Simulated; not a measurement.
# The band structure of SrHfO₃ by PBEsol and r²SCAN

SrHfO₃, tetragonal, space group P4mm (No. 99); a = 4.099 Å and c = 4.134 Å. The same cell and path were run with PBEsol and r²SCAN. Each set has its zero at its own valence-band top.

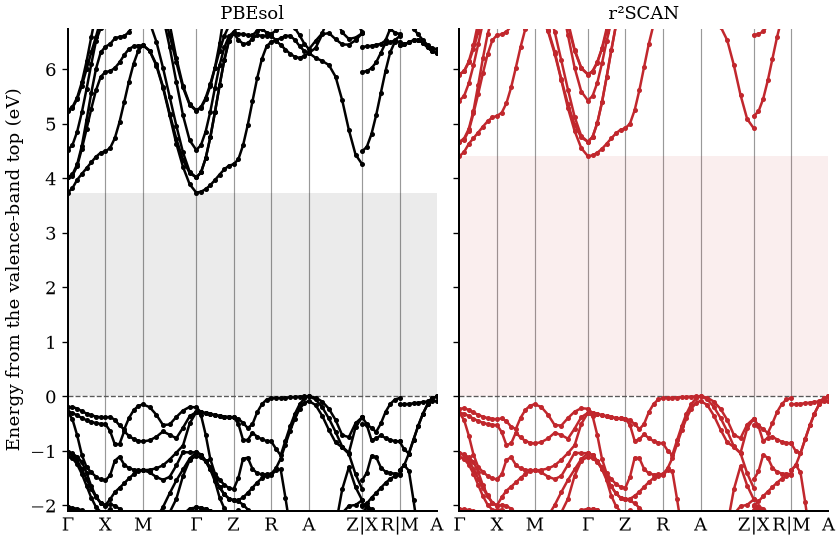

```
functional  gap on the path (eV)  smallest vertical gap (eV)  valence top  conduction bottom
    PBEsol                  3.74                        3.94            A                  Γ
    r²SCAN                  4.40                        4.63            A                  Γ
```

r²SCAN gives the widest gap on this path, 4.40 eV, and PBEsol the narrowest, 3.74 eV: 0.66 eV apart. Both band edges stay at the same points. Spin–orbit coupling is left out; with Hf in the crystal it would split and shift some of these bands, gaps included. Whether SrHfO₃ takes this structure at room conditions isn't tested here.

Values given without a source come from calculations.

Wall times of the underlying runs (SCF, dense-mesh levels and bands, from a saved state, SrHfO3, 5 atoms, k-mesh 6×6×6, cutoff 600 eV), all on 4 threads of Arm Neoverse V2, shared host:

| level | dense mesh | wall time |
| --- | --- | --- |
| PBEsol | 12×12×12 | 21 s |
| r2SCAN | 10×10×10 | 24 s |

Each time is that of one step. Some steps read the files of earlier runs, which need not all be listed here.
